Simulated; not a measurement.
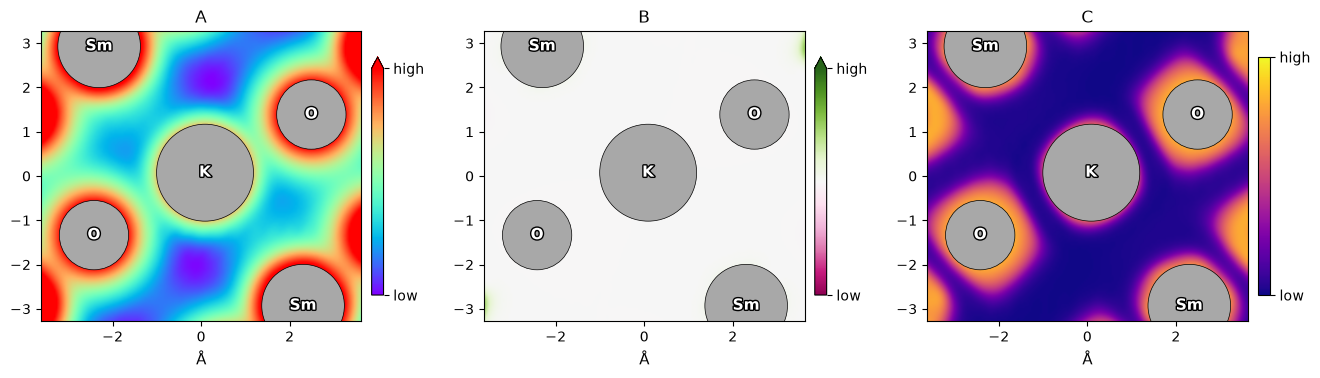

KSmO2: 3 fields on the (11̄0) plane of the conventional cell, with unlabelled colour scales. Grey discs cover the atomic cores.

Space group P1; a structure from a database of computed crystals, not necessarily the ambient phase; changed on purpose from its base cell (atoms moved at random by about 0.05 A); the SCF solution may not be the lowest one; no Hubbard U on the f states and no spin–orbit coupling; the program warned that an open shell was started evenly filled; spin-polarised.

These are results of an electronic-structure code, Kohn-Sham DFT of a periodic cell, PBE, built-in PAW, not measurements.

```cif
data_structure
_symmetry_space_group_name_H-M 'P 1'
_symmetry_Int_Tables_number 1
_cell_length_a 3.5624
_cell_length_b 3.5624
_cell_length_c 6.5453
_cell_angle_alpha 74.209
_cell_angle_beta 74.209
_cell_angle_gamma 60.000
_cell_volume 68.29
loop_
_atom_site_label
_atom_site_type_symbol
_atom_site_fract_x
_atom_site_fract_y
_atom_site_fract_z
_atom_site_occupancy
Sm1 Sm 0.49504 0.49510 0.49222 1
K1 K 0.01322 0.00258 0.00205 1
O1 O 0.23324 0.23104 0.30249 1
O2 O 0.75882 0.77526 0.69010 1
```

Question: Which field does each panel show? The fields are: electron localisation function, spin density and valence pseudo-density.

Answer: Panel A: valence pseudo-density. Panel B: spin density (confined to the magnetic sites and close to zero elsewhere). Panel C: electron localisation function. From the grid: K–O (2.74 Å): the density is about 0.13 e/Å³ at the midpoint; the ELF is about 0.05 at the midpoint; no shared electron pair shows on this line.

Cost: the PBE single point behind this (4 atoms in its input) took 3.5 min of wall time on 2 threads of AMD EPYC 7B13 (Zen 3), with a peak memory of 1.2 GiB. The command was `dft run input.yaml --threads 2 --pin off --max-ram 5120MiB --backend cpu --events-out ev --progress --plain --runs-dir out`. The host was shared, so the time is rough. The program was a development build.
